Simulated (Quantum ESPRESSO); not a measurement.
## Run report: NaMgF3, single-point calculation

- system: NaMgF3 (Pm-3m, 5 atoms in the cell)
- method: Kohn-Sham DFT of a periodic cell, PBE, SG15 PBE 1.2, no spin polarisation (Quantum ESPRESSO 7.5)

The structure derives from a Materials Project entry.

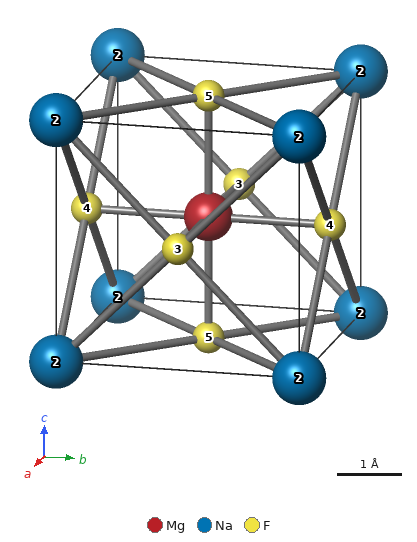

The input geometry (ball-and-stick view of the cell of the calculation, seen slightly off an axis; atoms are numbered from 1 in the order of the input). An atom can appear more than once, as a periodic image.

Input:
```
&CONTROL
  calculation = 'scf'
  prefix = 'pwscf'
  outdir = './tmp'
  pseudo_dir = './pseudo'
  tprnfor = .true.
  tstress = .true.
  disk_io = 'nowf'
/
&SYSTEM
  ibrav = 0
  nat = 5
  ntyp = 3
  ecutwfc = 88
  nbnd = 28
  occupations = 'smearing'
  smearing = 'fd'
  degauss = 0.00367493
/
&ELECTRONS
  conv_thr = 1d-09
  electron_maxstep = 120
  mixing_beta = 0.5
/
ATOMIC_SPECIES
Mg    24.3050 Mg_ONCV_PBE-1.2.upf
Na    22.9898 Na_ONCV_PBE-1.2.upf
F     18.9984 F_ONCV_PBE-1.2.upf
CELL_PARAMETERS angstrom
   3.9508390000    0.0000000000    0.0000000000
   0.0000000000    3.9508390000    0.0000000000
   0.0000000000    0.0000000000    3.9508390000
ATOMIC_POSITIONS crystal
Mg     0.5000000000    0.5000000000    0.5000000000
Na     0.0000000000    0.0000000000    0.0000000000
F      0.0000000000    0.5000000000    0.5000000000
F      0.5000000000    0.0000000000    0.5000000000
F      0.5000000000    0.5000000000    0.0000000000
K_POINTS automatic
4 4 4 0 0 0
```

Machine: 4 threads of Intel Xeon (Granite Rapids), 64 GiB of memory available, shared host.

Launched with:
```bash
OMP_NUM_THREADS=1 mpirun -n 4 pw.x -nk 2 -in pw.in > pw.out
```

Log:
```
This program is part of the open-source Quantum ESPRESSO suite
     for quantum simulation of materials; please cite
         "P. Giannozzi et al., J. Phys.:Condens. Matter 21 395502 (2009);
         "P. Giannozzi et al., J. Phys.:Condens. Matter 29 465901 (2017);
         "P. Giannozzi et al., J. Chem. Phys. 152 154105 (2020);
          URL
     in publications or presentations arising from this work. More details at

     Message from routine setup:
     using ibrav=0 with symmetry is DISCOURAGED, use correct ibrav instead

     K-points division:     npool     =       2
     Subspace diagonalization in iterative solution of the eigenvalue problem:
     a serial algorithm will be used

     --------------------
     sticks:   dense  smooth     PW     G-vecs:    dense   smooth      PW
     Min         782     782    219                23290    23290    3576
     Max         783     783    222                23295    23295    3577
     Sum        1565    1565    441                46585    46585    7153

     Using Slab Decomposition

     bravais-lattice index     =            0
     lattice parameter (alat)  =       7.4660  a.u.
     unit-cell volume          =     416.1641 (a.u.)^3
     number of atoms/cell      =            5
     number of atomic types    =            3
     number of electrons       =        40.00
     number of Kohn-Sham states=           28
     kinetic-energy cutoff     =      88.0000  Ry
     charge density cutoff     =     352.0000  Ry
     scf convergence threshold =      1.0E-09
     mixing beta               =       0.5000
     number of iterations used =            8  plain     mixing
     Exchange-correlation= PBE
                           (   1   4   3   4   0   0   0)

     celldm(1)=   7.466004  celldm(2)=   0.000000  celldm(3)=   0.000000
     celldm(4)=   0.000000  celldm(5)=   0.000000  celldm(6)=   0.000000

     crystal axes: (cart. coord. in units of alat)
               a(1) = (   1.000000   0.000000   0.000000 )
               a(2) = (   0.000000   1.000000   0.000000 )
               a(3) = (   0.000000   0.000000   1.000000 )

     reciprocal axes: (cart. coord. in units 2 pi/alat)
               b(1) = (  1.000000  0.000000  0.000000 )
               b(2) = (  0.000000  1.000000  0.000000 )
               b(3) = (  0.000000  0.000000  1.000000 )

     PseudoPot. # 1 for Mg read from file:
     Mg_ONCV_PBE-1.2.upf
     Pseudo is Norm-conserving, Zval = 10.0
     Generated using ONCVPSP code by D. R. Hamann
     Using radial grid of  602 points,  4 beta functions with:
                l(1) =   0
                l(2) =   0
                l(3) =   1
                l(4) =   1

     PseudoPot. # 2 for Na read from file:
     Na_ONCV_PBE-1.2.upf
     Pseudo is Norm-conserving, Zval =  9.0
     Generated using ONCVPSP code by D. R. Hamann
     Using radial grid of  602 points,  4 beta functions with:
                l(1) =   0
                l(2) =   0
                l(3) =   1
                l(4) =   1

     PseudoPot. # 3 for F  read from file:
     F_ONCV_PBE-1.2.upf
     Pseudo is Norm-conserving, Zval =  7.0
     Generated using ONCVPSP code by D. R. Hamann
     Using radial grid of  602 points,  4 beta functions with:
                l(1) =   0
                l(2) =   0
                l(3) =   1
                l(4) =   1

     atomic species   valence    mass     pseudopotential
     Mg               10.00    24.30500     Mg( 1.00)
     Na                9.00    22.98980     Na( 1.00)
     F                 7.00    18.99840     F ( 1.00)

     48 Sym. Ops., with inversion, found

   Cartesian axes

     site n.     atom                  positions (alat units)
         1        Mg     tau(   1) = (   0.5000000   0.5000000   0.5000000  )
         2        Na     tau(   2) = (   0.0000000   0.0000000   0.0000000  )
         3        F      tau(   3) = (   0.0000000   0.5000000   0.5000000  )
         4        F      tau(   4) = (   0.5000000   0.0000000   0.5000000  )
         5        F      tau(   5) = (   0.5000000   0.5000000   0.0000000  )

     number of k points=    10  Fermi-Dirac smearing, width (Ry)=  0.0037
                       cart. coord. in units 2pi/alat
        k(    1) = (   0.0000000   0.0000000   0.0000000), wk =   0.0312500
        k(    2) = (   0.0000000   0.0000000   0.2500000), wk =   0.1875000
        k(    3) = (   0.0000000   0.0000000  -0.5000000), wk =   0.0937500
        k(    4) = (   0.0000000   0.2500000   0.2500000), wk =   0.3750000
        k(    5) = (   0.0000000   0.2500000  -0.5000000), wk =   0.3750000
        k(    6) = (   0.0000000  -0.5000000  -0.5000000), wk =   0.0937500
        k(    7) = (   0.2500000   0.2500000   0.2500000), wk =   0.2500000
        k(    8) = (   0.2500000   0.2500000  -0.5000000), wk =   0.3750000
        k(    9) = (   0.2500000  -0.5000000  -0.5000000), wk =   0.1875000
        k(   10) = (  -0.5000000  -0.5000000  -0.5000000), wk =   0.0312500

     Dense  grid:    46585 G-vectors     FFT dimensions: (  45,  45,  45)

     Initial potential from superposition of free atoms

     starting charge      39.7968, renormalised to      40.0000
     Starting wfcs are random

     Self-consistent Calculation

     iteration #  1     ecut=    88.00 Ry     beta= 0.50
     Davidson diagonalization with overlap
     ethr =  1.00E-02,  avg # of iterations =  9.5

     Threshold (ethr) on eigenvalues was too large:
     Diagonalizing with lowered threshold

     Davidson diagonalization with overlap
     ethr =  9.62E-04,  avg # of iterations =  1.2

     total energy              =    -337.74514973 Ry
     estimated scf accuracy    <       0.40061500 Ry

     iteration #  2     ecut=    88.00 Ry     beta= 0.50
     Davidson diagonalization with overlap
     ethr =  1.00E-03,  avg # of iterations =  2.1

     total energy              =    -337.84047927 Ry
     estimated scf accuracy    <       0.03642596 Ry

     iteration #  3     ecut=    88.00 Ry     beta= 0.50
     Davidson diagonalization with overlap
     ethr =  9.11E-05,  avg # of iterations =  3.1

     total energy              =    -337.84462380 Ry
     estimated scf accuracy    <       0.00463226 Ry

     iteration #  4     ecut=    88.00 Ry     beta= 0.50
     Davidson diagonalization with overlap
     ethr =  1.16E-05,  avg # of iterations =  2.9

     total energy              =    -337.84494862 Ry
     estimated scf accuracy    <       0.00003194 Ry

     iteration #  5     ecut=    88.00 Ry     beta= 0.50
     Davidson diagonalization with overlap
     ethr =  7.98E-08,  avg # of iterations =  2.5

     total energy              =    -337.84496111 Ry
     estimated scf accuracy    <       0.00000395 Ry

     iteration #  6     ecut=    88.00 Ry     beta= 0.50
     Davidson diagonalization with overlap
     ethr =  9.87E-09,  avg # of iterations =  2.0

     total energy              =    -337.84496193 Ry
     estimated scf accuracy    <       0.00000044 Ry

     iteration #  7     ecut=    88.00 Ry     beta= 0.50
     Davidson diagonalization with overlap
     ethr =  1.10E-09,  avg # of iterations =  2.0

     total energy              =    -337.84496202 Ry
     estimated scf accuracy    <       0.00000002 Ry

     iteration #  8     ecut=    88.00 Ry     beta= 0.50
     Davidson diagonalization with overlap
     ethr =  6.03E-11,  avg # of iterations =  2.0

     total energy              =    -337.84496202 Ry
     estimated scf accuracy    <          7.1E-09 Ry

     iteration #  9     ecut=    88.00 Ry     beta= 0.50
     Davidson diagonalization with overlap
     ethr =  1.78E-11,  avg # of iterations =  2.0

     End of self-consistent calculation

          k = 0.0000 0.0000 0.0000 (  5743 PWs)   bands (ev):

   -68.8302 -46.5542 -35.6145 -35.6145 -35.6145 -18.4541 -18.4541 -18.4541
   -18.3333 -17.5837 -17.5837  -0.7695  -0.7695  -0.7695   1.2023   1.2023
     1.2023   1.3892   1.3892   1.3892   7.7991  15.1763  15.4365  15.4365
    17.2037  17.2037  17.2037  18.1949

          k = 0.0000 0.0000 0.2500 (  5790 PWs)   bands (ev):

   -68.8302 -46.5541 -35.6185 -35.6144 -35.6144 -18.5308 -18.4534 -18.4534
   -18.1649 -17.6463 -17.5797  -0.6681  -0.6275  -0.6275   0.8438   1.0539
     1.0539   1.1055   1.3351   1.3351   8.7646  13.4657  15.8998  16.1068
    16.9044  16.9044  18.3858  18.3860

          k = 0.0000 0.0000-0.5000 (  5846 PWs)   bands (ev):

   -68.8303 -46.5540 -35.6225 -35.6143 -35.6143 -18.5700 -18.4527 -18.4527
   -17.9700 -17.7727 -17.5756  -0.4439  -0.4439  -0.3928   0.1735   0.8252
     0.8252   1.0116   1.3207   1.3207  10.7169  11.1601  16.6845  16.6845
    16.8164  16.9264  18.5018  18.5018

          k = 0.0000 0.2500 0.2500 (  5812 PWs)   bands (ev):

   -68.8302 -46.5539 -35.6184 -35.6184 -35.6143 -18.5244 -18.4749 -18.4527
   -18.0653 -17.6547 -17.6200  -0.9707  -0.4814  -0.1672   0.2476   0.9241
     1.0150   1.1344   1.1740   1.4748   9.5621  13.8478  14.0842  16.4265
    16.8867  17.4791  18.6365  18.6934

          k = 0.0000 0.2500-0.5000 (  5778 PWs)   bands (ev):

   -68.8302 -46.5538 -35.6224 -35.6183 -35.6142 -18.5340 -18.4762 -18.4521
   -17.9196 -17.7458 -17.6279  -1.0266  -0.2872  -0.1968   0.1923   0.6507
     0.8308   1.0910   1.1110   1.5511  11.2032  11.8522  14.6789  16.1357
    16.8463  18.3255  18.6130  18.6848

          k = 0.0000-0.5000-0.5000 (  5824 PWs)   bands (ev):

   -68.8302 -46.5537 -35.6223 -35.6223 -35.6141 -18.4982 -18.4982 -18.4514
   -17.8285 -17.7205 -17.7205  -1.2907  -0.4791  -0.0651   0.6556   0.6556
     0.6737   0.8365   0.8365   1.8222  12.2904  12.9449  12.9449  14.8295
    17.0910  18.8207  19.1232  19.1233

          k = 0.2500 0.2500 0.2500 (  5830 PWs)   bands (ev):

   -68.8302 -46.5538 -35.6183 -35.6183 -35.6183 -18.5135 -18.4663 -18.4663
   -17.9897 -17.6591 -17.6591  -1.3003  -0.1001  -0.1001   0.1240   0.5132
     0.5132   1.4582   1.4582   1.5083  10.2191  14.2593  14.3847  14.3847
    17.0488  17.5350  17.5350  19.4316

          k = 0.2500 0.2500-0.5000 (  5784 PWs)   bands (ev):

   -68.8301 -46.5537 -35.6223 -35.6182 -35.6182 -18.5074 -18.4755 -18.4576
   -17.8718 -17.7400 -17.6637  -1.4776  -0.2184   0.0432   0.1121   0.1687
     0.6515   1.4296   1.4763   1.6140  11.5694  12.4142  14.6254  15.2927
    16.3792  16.4533  18.1670  18.6434

          k = 0.2500-0.5000-0.5000 (  5812 PWs)   bands (ev):

   -68.8301 -46.5535 -35.6222 -35.6222 -35.6181 -18.4807 -18.4807 -18.4570
   -17.7889 -17.7344 -17.7344  -1.7649  -0.4148  -0.0320  -0.0320   0.3789
     0.6782   1.5200   1.5200   1.8271  12.2252  13.4515  13.4515  14.7874
    15.7012  16.8478  16.8478  18.0173

          k =-0.5000-0.5000-0.5000 (  5832 PWs)   bands (ev):

   -68.8301 -46.5534 -35.6221 -35.6221 -35.6221 -18.4625 -18.4625 -18.4625
   -17.7490 -17.7490 -17.7490  -2.0979  -0.3491  -0.3491  -0.3491   0.6827
     0.6827   1.8321   1.8321   1.8321  12.1331  14.7144  14.7144  14.7144
    14.9629  14.9629  14.9629  17.5235

     the Fermi energy is     3.1950 ev

!    total energy              =    -337.84496202 Ry
     estimated scf accuracy    <          3.5E-10 Ry
     smearing contrib. (-TS)   =      -0.00000000 Ry
     internal energy E=F+TS    =    -337.84496202 Ry

     The total energy is F=E-TS. E is the sum of the following terms:
     one-electron contribution =    -185.68463247 Ry
     hartree contribution      =     104.28552913 Ry
     xc contribution           =     -54.63399906 Ry
     ewald contribution        =    -201.81185963 Ry

     convergence has been achieved in   9 iterations

     Forces acting on atoms (cartesian axes, Ry/au):

     atom    1 type  1   force =     0.00000000    0.00000000    0.00000000
     atom    2 type  2   force =     0.00000000    0.00000000    0.00000000
     atom    3 type  3   force =     0.00000000    0.00000000    0.00000000
     atom    4 type  3   force =     0.00000000    0.00000000    0.00000000
     atom    5 type  3   force =     0.00000000    0.00000000    0.00000000

     Total force =     0.000000     Total SCF correction =     0.000000

     Computing stress (Cartesian axis) and pressure

          total   stress  (Ry/bohr**3)                   (kbar)     P=       -0.34
  -0.00000233   0.00000000   0.00000000           -0.34        0.00        0.00
   0.00000000  -0.00000233   0.00000000            0.00       -0.34        0.00
   0.00000000   0.00000000  -0.00000233            0.00        0.00       -0.34

=------------------------------------------------------------------------------=
   JOB DONE.
=------------------------------------------------------------------------------=
```

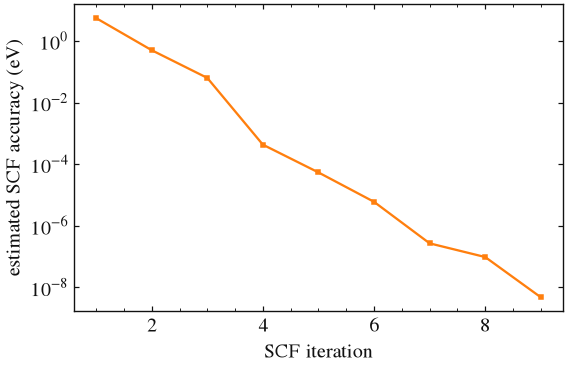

Convergence of the self-consistent field: estimated SCF accuracy against the iteration. The field takes 9 iterations in all.

Key numbers:

```csv
quantity,value
outcome,converged
space group (tolerance 0.01 Å),Pm-3m (221)
electrons treated,40
free energy,−4596.6149 eV
Fermi energy,3.195 eV
gap on the k-point mesh,5.97 eV
pressure,−0.03 GPa
largest force (length of the vector),under 0.001 eV/Å
wall time,5.9 s (CPU time 20 s)
peak memory,0.24 GiB
```
